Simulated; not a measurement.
# Charge state +2 of V_C (site 1) in SiC (P6_3mc)

One charge state (+2) of a vacancy in SiC (P6_3mc), run in a cell of 108 host atoms with 1 C taken out.

Method: plane-wave PAW DFT, r2SCAN; relaxation and single points of a defect supercell at fixed charge in a uniform background.

## (1) The structure

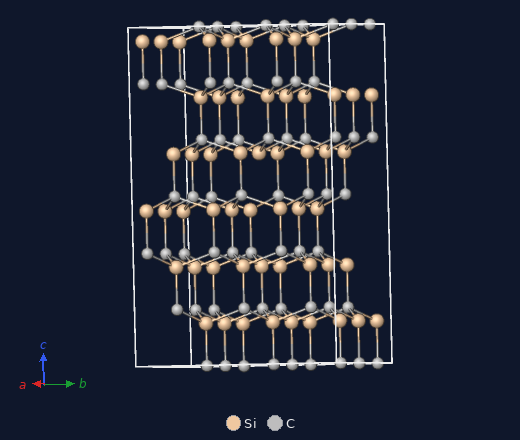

The cell as given, slightly off an axis (silicon light orange, carbon light grey). Bonds to atoms that aren't drawn are left out. Some periodic images of atoms are drawn too.

The cell holds 107 atoms: 54 Si and 53 C. Its edges and angles: a = 9.236 Å, b = 9.236 Å, c = 15.108 Å, α = 90.0°, β = 90.0°, γ = 120.0°. It derives from SiC (space group P6_3mc). Nearest the centre at fractional (0.556, 0.444, 0.542): Si88 at 1.89 Å, Si53 at 1.89 Å, Si100 at 1.89 Å, Si51 at 1.89 Å, C47 at 3.08 Å, C94 at 3.08 Å, C106 at 3.08 Å, C11 at 3.08 Å. The cell carries charge +2.

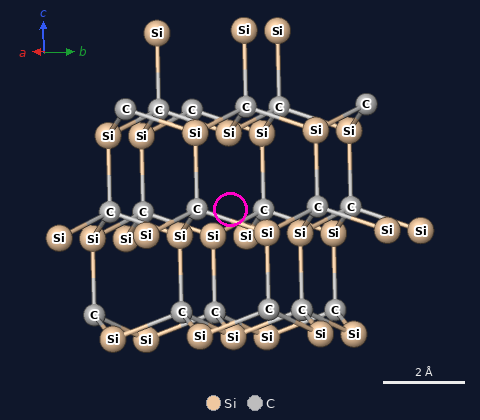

The atoms within 5 Å of the centre. A ring marks the centre wherever it is empty.

Known beforehand: the electronic dielectric constant, (7.09, 7.09, 7.35), and the static one, (10.43, 10.43, 10.95), computed on the host (DFPT, PBEsol, on the r2SCAN cell), and a cell off the functional's own equilibrium shifts the ionic part.

The cell's shortest repeat is 9.2 Å.

## (2) Relaxation, r2SCAN

Each atom starts 0.05 Å or so off its site in a random direction: a symmetric start keeps its symmetry, and would miss off-centre moves and Jahn–Teller distortions. Forces are taken at one point at (¼, ¼, ¼). The cell holds 2 electrons fewer than the neutral one, with a uniform background that keeps it neutral on the whole.

The input, qp2.relax/input.yaml:

```yaml
crystal:
  lattice:
    - [3.07866498, 0.0, 0.0]
    - [-1.53933249, 2.66620208, 0.0]
    - [0.0, 0.0, 15.1078644]
  atoms:
    - { symbol: Si, position: [0.33333333, 0.66666667, 0.8329854] }
    - { symbol: Si, position: [0.66666667, 0.33333333, 0.3329854] }
    - { symbol: Si, position: [0.66666667, 0.33333333, 0.66650102] }
    - { symbol: Si, position: [0.33333333, 0.66666667, 0.16650102] }
    - { symbol: Si, position: [0.0, 0.0, 0.49972248] }
    - { symbol: Si, position: [0.0, 0.0, 0.99972248] }
    - { symbol: C, position: [0.0, 0.0, 0.87436694] }
    - { symbol: C, position: [0.0, 0.0, 0.37436694] }
    - { symbol: C, position: [0.33333333, 0.66666667, 0.70799668] }
    - { symbol: C, position: [0.66666667, 0.33333333, 0.20799668] }
    - { symbol: C, position: [0.66666667, 0.33333333, 0.54152848] }
    - { symbol: C, position: [0.33333333, 0.66666667, 0.04152848] }
  supercell: [3, 3, 1]
  defects: [{ vacancy: 58 }]
total_charge: 2
basis:
  ecutwfc: 500
  xc_grid: 2
hamiltonian:
  xc: r2scan
  pseudopotentials: { kind: paw, paw: { folder: soft_1 } }
kpoints:
  mp_grid: { grid: [1, 1, 1], shift: [0.25, 0.25, 0.25] }
scf:
  occupations: { method: fixed }
  max_iter: 60
output:
  forces: true
  charged_corrections:
    epsilon: [7.09, 7.09, 7.35]
    static_epsilon: [10.43, 10.43, 10.95]
relax:
  f_tol: 0.02
  max_steps: 80
  random_displacement: { amplitude: 0.05, seed: 7306 }
checkpoint:
  write: "../qp2.relax.run"
  compress: false
  write_wavefunctions: true
  write_every: 100000
```

Run with:

```sh
> dft run input.yaml --threads 4 --pin off --max-ram 15073MiB --backend cpu --events-out ev --progress --plain --runs-dir out
```

Numbers of over 12 decimals in the logs are rounded to 6 here.

What it wrote:

```text
[... repeated set-up lines and file paths are left out, and long positions are rounded to six places ...]
Engine: dft, aarch64-unknown-linux-gnu
Pseudopotentials: kind: paw
Pseudopotential: Si, paw, valence charge 4, recommended cutoff 500 eV (meta_gga), soft_1/Si.paw
Pseudopotential: C, paw, valence charge 4, recommended cutoff 500 eV (meta_gga), soft_1/C.paw
Functional definition: r2SCAN
  parameter k0 = 0.174
  parameter k1 = 0.065
  parameter a1 = 4.9479
  exchange = r2scan_x(k0 = k0, k1 = k1, a1 = a1)
  correlation = r2scan_c
Crystal: 107 atoms, lattice volume = 1116.095 Å³
Basis set: ecut = 500 eV, 28399 PW (Γ), exchange–correlation on 144×144×240 points (8 copies of the dense FFT grid, shifted against one another)
Bands: 320, of which v1, the nominal top of the filled ones, is band 213 counted from 1 (212 counted from 0)
Symmetry: 1 space group operations
k-points: 1
Non-local potential: Si, projectors of the file, l = 0: 2, l = 1: 2, l = 2: 1
Non-local potential: C, projectors of the file, l = 0: 2, l = 1: 2, l = 2: 1
PAW form: soft (Blöchl's): semilocal exchange-correlation on the pseudo side does not see the compensation charge
PAW frozen core: Si, regenerated for the run's functional (the file was generated under x = pbe(κ = 0.804, μ = 0.219515), c = pbe(β = 0.066725))
PAW frozen core: C, regenerated for the run's functional (the file was generated under x = pbe(κ = 0.804, μ = 0.219515), c = pbe(β = 0.066725))
PAW one-centre angular grid: Si, 302 points (default); XC on 160 Gauss nodes
PAW one-centre angular grid: C, 302 points (default); XC on 219 of its mesh's 2255 points in the sphere
Initial density: superposition of atomic densities (chi_scale 0.1, normalization cell, long waves kept (reshape's long-wave potential 0.13 eV rms))
Initial wavefunctions: pseudopotential atomic-orbital guess
Functional: x = r2scan, c = r2scan; τ floored in thin density (d = 2e-4 eV/Å³)
SCF iter   1: F=—  HF=-47959.265400 eV  |F-HF|=—  |Δ(HF+E_count)|=         —  Δρ=1.34e-1  dr2=2.56e2  dr2_τ=2.75e1  ethr=3.10e-3  ⟨swp⟩=5.0  Hψ=1102  notcnv=0  defer=104
preconditioner: auto → Resta (q_TF=auto, 2.324 Å⁻¹)  ε∞=3.9  [insulator: Δε(μ)=3.273 eV  Ē_g=13.580 eV  n_scr=244 (ndim 8)  ℏωp=22.9 eV  f_vac=0.000  ε∞_Penn≈3.9]
SCF iter   2: F=—  HF=-47894.920614 eV  |F-HF|=—  |Δ(HF+E_count)|=    6.43e1  Δρ=4.86e-2  dr2=2.48e1  dr2_τ=2.97e0  ethr=3.10e-3  ⟨swp⟩=4.0  Hψ=671  notcnv=0  defer=104
SCF iter   3: F=—  HF=-47896.533483 eV  |F-HF|=—  |Δ(HF+E_count)|=    1.61e0  Δρ=1.88e-2  dr2=2.60e0  dr2_τ=8.40e-2  ethr=3.10e-3  ⟨swp⟩=3.0  Hψ=500  notcnv=0  defer=104
SCF iter   4: F=—  HF=-47897.070950 eV  |F-HF|=—  |Δ(HF+E_count)|=   5.37e-1  Δρ=1.77e-3  dr2=5.20e-2  dr2_τ=3.04e-3  ethr=6.10e-4  ⟨swp⟩=3.0  Hψ=436  notcnv=0  defer=105
SCF iter   5: F=—  HF=-47897.070693 eV  |F-HF|=—  |Δ(HF+E_count)|=   2.57e-4  Δρ=5.34e-4  dr2=6.32e-3  dr2_τ=2.00e-4  ethr=1.22e-5  ⟨swp⟩=3.0  Hψ=385  notcnv=0  defer=105
SCF iter   6: F=—  HF=-47897.070560 eV  |F-HF|=—  |Δ(HF+E_count)|=   1.33e-4  Δρ=1.57e-4  dr2=2.65e-4  dr2_τ=1.83e-5  ethr=1.48e-6  ⟨swp⟩=3.0  Hψ=495  notcnv=0  defer=105
SCF iter   7: F=—  HF=-47897.070651 eV  |F-HF|=—  |Δ(HF+E_count)|=   9.12e-5  Δρ=4.79e-5  dr2=4.30e-5  dr2_τ=2.52e-6  ethr=6.23e-8  ⟨swp⟩=2.0  Hψ=422  notcnv=0  defer=105
SCF iter   8: F=-47897.070651 eV  HF=-47897.070651 eV  |F-HF|=3.07e-7  |Δ(HF+E_count)|=   1.37e-7  Δρ=1.07e-5  dr2=1.43e-6  dr2_τ=1.33e-7  ethr=2.35e-9  ⟨swp⟩=4.0  Hψ=910  notcnv=0
SCF 1 converged in 8 iterations: F = -47897.070651 eV  dr2 = 1.43e-6
  greatest PAW one-centre occupation: 0.668 electrons in one spin orbital (limit 2), on the C atom at site 55 (counted from 0), in its partial waves of l = 0
relax step   1: F+E_penalty+E_count = -47897.07065082 eV  Δ(F+E_penalty+E_count) = +0.000e0 eV  max|allowed force component| = 2.279e0 eV/Å  Δτ_max = 0.0000 Å  (8 SCF iters, dr2 threshold 1.00e-5 eV, accepted)
[... the SCF cycles and remarks between the steps are left out from here to the last step ...]
relax step   2: F+E_penalty+E_count = -47900.08522835 eV  Δ(F+E_penalty+E_count) = -3.015e0 eV  max|allowed force component| = 1.366e0 eV/Å  Δτ_max = 0.1789 Å  (6 SCF iters, dr2 threshold 1.00e-4 eV, accepted)
relax step   3: F+E_penalty+E_count = -47901.11256424 eV  Δ(F+E_penalty+E_count) = -1.027e0 eV  max|allowed force component| = 1.213e-1 eV/Å  Δτ_max = 0.0683 Å  (6 SCF iters, dr2 threshold 1.00e-4 eV, accepted)
relax step   4: F+E_penalty+E_count = -47901.11018468 eV  Δ(F+E_penalty+E_count) = +2.380e-3 eV  max|allowed force component| = 1.351e-1 eV/Å  Δτ_max = 0.0203 Å  (5 SCF iters, dr2 threshold 9.20e-7 eV, rejected (line search))
SCF iter   1: F=—  HF=-47901.117799 eV  |F-HF|=—  |Δ(HF+E_count)|=         —  Δρ=4.42e-4  dr2=3.49e-3  dr2_τ=6.68e-4  ethr=9.47e-6  ⟨swp⟩=5.0  Hψ=612  notcnv=0  defer=105
SCF iter   2: F=—  HF=-47901.117858 eV  |F-HF|=—  |Δ(HF+E_count)|=   5.88e-5  Δρ=2.66e-4  dr2=7.40e-4  dr2_τ=6.72e-6  ethr=8.19e-7  ⟨swp⟩=3.0  Hψ=505  notcnv=0  defer=105
SCF iter   3: F=—  HF=-47901.117796 eV  |F-HF|=—  |Δ(HF+E_count)|=   6.23e-5  Δρ=5.83e-5  dr2=3.09e-5  dr2_τ=1.80e-6  ethr=1.74e-7  ⟨swp⟩=2.0  Hψ=381  notcnv=0  defer=104
SCF iter   4: F=—  HF=-47901.117388 eV  |F-HF|=—  |Δ(HF+E_count)|=   4.08e-4  Δρ=1.17e-5  dr2=1.67e-6  dr2_τ=1.44e-7  ethr=7.25e-9  ⟨swp⟩=2.0  Hψ=425  notcnv=0  defer=101
SCF iter   5: F=—  HF=-47901.117388 eV  |F-HF|=—  |Δ(HF+E_count)|=   4.04e-7  Δρ=3.22e-6  dr2=1.26e-7  dr2_τ=1.24e-8  ethr=3.92e-10  ⟨swp⟩=2.0  Hψ=434  notcnv=0  defer=101
SCF iter   6: F=-47901.117388 eV  HF=-47901.117388 eV  |F-HF|=1.03e-9  |Δ(HF+E_count)|=   4.48e-8  Δρ=7.46e-7  dr2=5.91e-9  dr2_τ=4.60e-10  ethr=2.35e-11  ⟨swp⟩=4.0  Hψ=910  notcnv=0
SCF 5 converged in 6 iterations: F = -47901.117388 eV  dr2 = 5.91e-9
relax step   5: F+E_penalty+E_count = -47901.11738837 eV  Δ(F+E_penalty+E_count) = -4.824e-3 eV  max|allowed force component| = 1.846e-2 eV/Å  Δτ_max = 0.0099 Å  (6 SCF iters, accepted)
NSCF: frozen V_eff on 1 k-points
the band table was solved once a step of the walk had ended and its energy, with any forces and stress, was formed, with the checks that follow a solve (1704 applications of the Hamiltonian). They found nothing against the state; [...]
iter 1 solved again at ethr=1.40e-12 eV; its pass at ethr=3.10e-3 eV (dr2=5.94e-9 eV) is discarded
SCF iter   1: F=—  HF=-47901.117388 eV  |F-HF|=—  |Δ(HF+E_count)|=         —  Δρ=7.47e-7  dr2=5.93e-9  dr2_τ=4.60e-10  ethr=1.40e-12  ⟨swp⟩=3.0  Hψ=1170  notcnv=0
SCF iter   2: F=-47901.117388 eV  HF=-47901.117388 eV  |F-HF|=1.19e-9  |Δ(HF+E_count)|=   1.60e-9  Δρ=4.16e-7  dr2=1.46e-9  dr2_τ=4.93e-11  ethr=1.39e-12  ⟨swp⟩=3.0  Hψ=643  notcnv=0
SCF 6 converged in 2 iterations: F = -47901.117388 eV  dr2 = 1.46e-9
NSCF: frozen V_eff on 1 k-points
the band table was solved once a step of the walk had ended and its energy, with any forces and stress, was formed, with the checks that follow a solve (1042 applications of the Hamiltonian). They found nothing against the state; [...]
SCF converged after 2 iterations
Free energy (F): -47901.117388 eV
Harris-Foulkes:  -47901.117388 eV  (|F-HF|=1.19e-9)
Internal energy: -47901.117388 eV  (E = F + TS)
E sigma→0 (E₀):  -47901.117388 eV
Fermi energy:    9.048664 eV
--- Per-component energies (eV) ---
  E_band       = 1314.274931
  E_kinetic    = 7078.356530
  E_local      = -5282.898915  (includes V_loc(G=0)·N_el)
  E_nonlocal   = 2350.103127
  E_hartree    = 1817.193764
  E_xc         = -5405.588183
  E_vxc        = -6262.169338  (∫ρ·V_xc dr)
  E_paw        = -33370.357579  (= ΣΔE_a)
  E_vpaw       = -494.492603  (= ΣTr[D̂ρ^β])
  E_aug_tail   = 0.000800  (compensation charges beyond the density's cutoff)
  E_vtau       = 290.987803  (kinetic-family band-sum trace: ∫τ·v_τ [+ j·A + Jᵃ·Aᵃ] dr)
  E_ewald      = -15082.486529
  E_core_change = -5.440403  (= ΣΔE_core)
  E_smearing   = -0.000000  (= −TS)
  E_closure    = 0.000000  (closes the sum)
  E_deformation_potential = 35.943400  (in the stress; not in F)
  Σ components = -47901.117388   (vs F -47901.117388, Δ=0.00e0)
--- Forces (eV/Å), atoms counted from 1 ---
  atom   1  Si     0.00241532    -0.00081453    -0.00436303
  atom   2  Si    -0.00184429    -0.00199317     0.00025853
  [... 8 atoms left out ...]
  atom  11  C     -0.00088343     0.00160552     0.00488212
  [... 11 atoms left out ...]
  atom  23  C      0.00166054    -0.00160739     0.00292959
  [... 23 atoms left out ...]
  atom  47  C     -0.00459279     0.00057363     0.00401129
  [... 3 atoms left out ...]
  atom  51  Si    -0.00074407     0.00358857     0.01784449
  [... 1 atom left out ...]
  atom  53  Si    -0.00342230     0.00356860    -0.00577935
  [... 16 atoms left out ...]
  atom  70  C     -0.00410094     0.00186545     0.00419912
  [... 17 atoms left out ...]
  atom  88  Si    -0.00213379     0.00249733    -0.00525149
  [... 5 atoms left out ...]
  atom  94  C      0.00181326     0.00172471     0.00189552
  [... 5 atoms left out ...]
  atom 100  Si     0.00247583    -0.01203840     0.00052255
  [... 5 atoms left out ...]
  atom 106  C      0.00270302     0.00181279     0.00307962
  [... 1 atom left out ...]
  max |Σ_I F_I| component: 6.65e-2 eV/Å
--- Charged-cell corrections in eV (Makov–Payne, q = +2.000 e, ε = [10.430, 10.430, 10.950]) ---
  F (periodic)     = -47901.117388  (uncorrected; the corrections below are reported, never added to it)
  E_corr1          = +0.666091  (monopole, q²α_M/2ε̄L, of the cell on which ε is isotropic)
  F Makov-Payne    = -47900.451298  (F + E_corr1; no measured alignment; for a localised charge, not one spread in a band: unchecked)
  no potential alignment in this run, which stands beside a crystal: run the host's input off dft write-host-input, and read the two finished runs by dft place-levels (neither reads a slab, a wire or a sheet, whose cell leaves a vacuum)
--- Band table (eV) ---
  k-point 0: bands = ["-6.5269", "-6.1823", "-6.0743", "-6.0031", [... 312 left out ...] "17.9621", "18.0174", "18.0322", "18.0580"]
--- Relaxed structure (5 steps of the walk, 4 accepted, 0 SCFs on fresh bases) ---
  F+E_penalty+E_count = -47901.11738837 eV   max|allowed force component| = 1.846e-2 eV/Å
  atoms:
    - { symbol: Si, position: [0.110883, 0.221921, 0.833608] }
    - { symbol: Si, position: [0.221295, 0.109881, 0.331824] }
    [... 8 atoms left out ...]
    - { symbol: C, position: [0.222806, 0.112146, 0.541717] }
    [... 11 atoms left out ...]
    - { symbol: C, position: [0.224194, 0.446626, 0.542131] }
    [... 23 atoms left out ...]
    - { symbol: C, position: [0.553710, 0.111920, 0.541987] }
    [... 3 atoms left out ...]
    - { symbol: Si, position: [0.555766, 0.444375, 0.676557] }
    [... 1 atom left out ...]
    - { symbol: Si, position: [0.318818, 0.326844, 0.496268] }
    [... 16 atoms left out ...]
    - { symbol: C, position: [0.553795, 0.776297, 0.542105] }
    [... 17 atoms left out ...]
    - { symbol: Si, position: [0.671783, 0.328623, 0.497038] }
    [... 5 atoms left out ...]
    - { symbol: C, position: [0.888501, 0.446724, 0.542005] }
    [... 5 atoms left out ...]
    - { symbol: Si, position: [0.673491, 0.681703, 0.496178] }
    [... 5 atoms left out ...]
    - { symbol: C, position: [0.888160, 0.777575, 0.541715] }
    [... 1 atom left out ...]
```

Elapsed: 2.5 min, on 4 threads of Arm Neoverse V2, shared host; peak memory 2.9 GiB.

The steps of the relaxation:

```
step  energy less that of the first step (eV)  largest force component (eV/Å)
   1                                   0.0000                          2.2787
   2                                  -3.0146                          1.3665
   3                                  -4.0419                          0.1213
   4                                  -4.0395                          0.1351
   5                                  -4.0467                          0.0185
```

Relaxation step 4 was tried and not accepted.

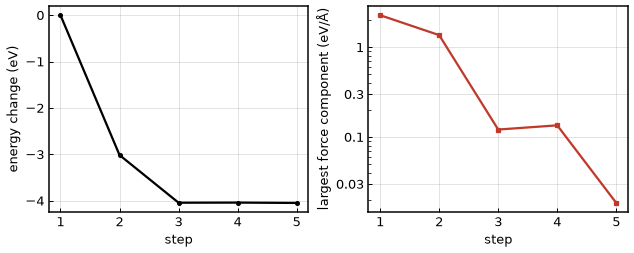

Energy and largest force along the relaxation.

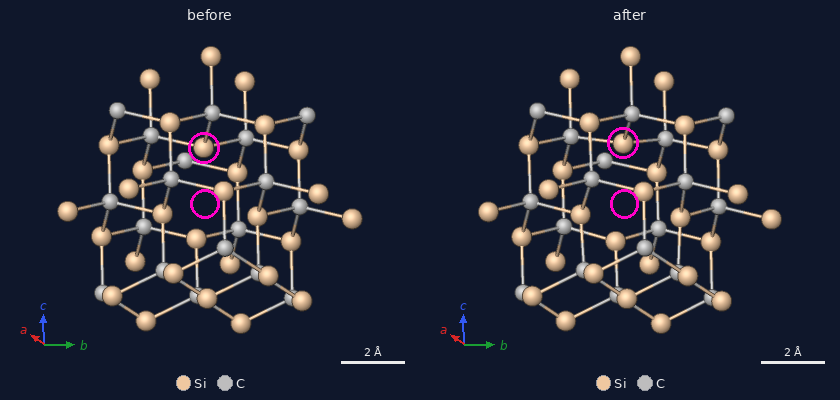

Before and after: the atoms that start within 5 Å of the centre. Si51, which moves most, is ringed if it is among them. A ring with no atom in it marks the empty centre.

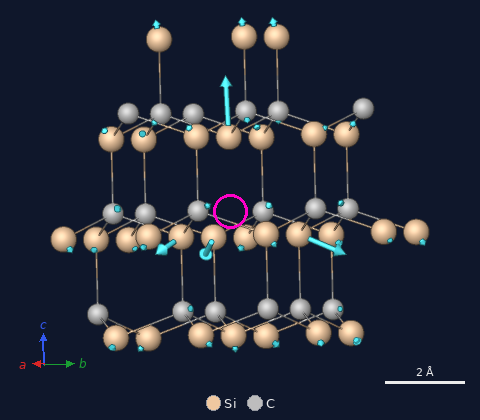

Displacements in the relaxation from the typed sites near the centre, exaggerated, the mean shift taken out; the longest in the cell stands for 0.15 Å. A ring marks the centre wherever it is empty.

The atoms that moved most (Å, from the sites as typed, ahead of the random displacement, the mean shift of all atoms taken out):

```
 atom      dx      dy      dz  length
 Si51   0.005  -0.004   0.154   0.154
Si100  -0.004   0.117  -0.052   0.128
 Si53  -0.102  -0.055  -0.050   0.126
 Si88   0.072  -0.041  -0.039   0.091
 Si49   0.007  -0.004   0.029   0.030
 Si37   0.005  -0.003   0.028   0.029
 Si84   0.005  -0.002   0.027   0.028
 Si61  -0.021   0.006  -0.016   0.027
```

The largest force component ends at 0.0185 eV/Å, within the tolerance of 0.02 eV/Å. The energy fell by 4.05 eV, counted from the randomly displaced start.

Neighbours of the ideal centre at the end:

```
 atom  distance (Å)
 Si88         1.974
 Si53         2.013
Si100         2.018
 Si51         2.040
  C47         3.063
  C94         3.065
  C57         3.070
  C23         3.071
  C45         3.071
  C11         3.071
  C92         3.072
  C70         3.073
 C106         3.074
  C91         3.075
  C56         3.086
 C103         3.088
```

(Part 1 of 2 ends here.)

[Logs are printed without paths, hosts, clocks, repeated set-up lines and the standing remarks that a program may print on its own settings, such as how far it seeks lower states.]

[Hosts, paths, dates, database ids (printed as entryN), source tags and the programs' standing remarks are cut or masked in the printed files.]

[A defect's name tells the site on which it was built; relaxed atoms can leave that site.]

[For some hosts the program warned that the k-mesh of the response run may be too coarse for force constants and the static dielectric constant; such warnings are not shown here.]
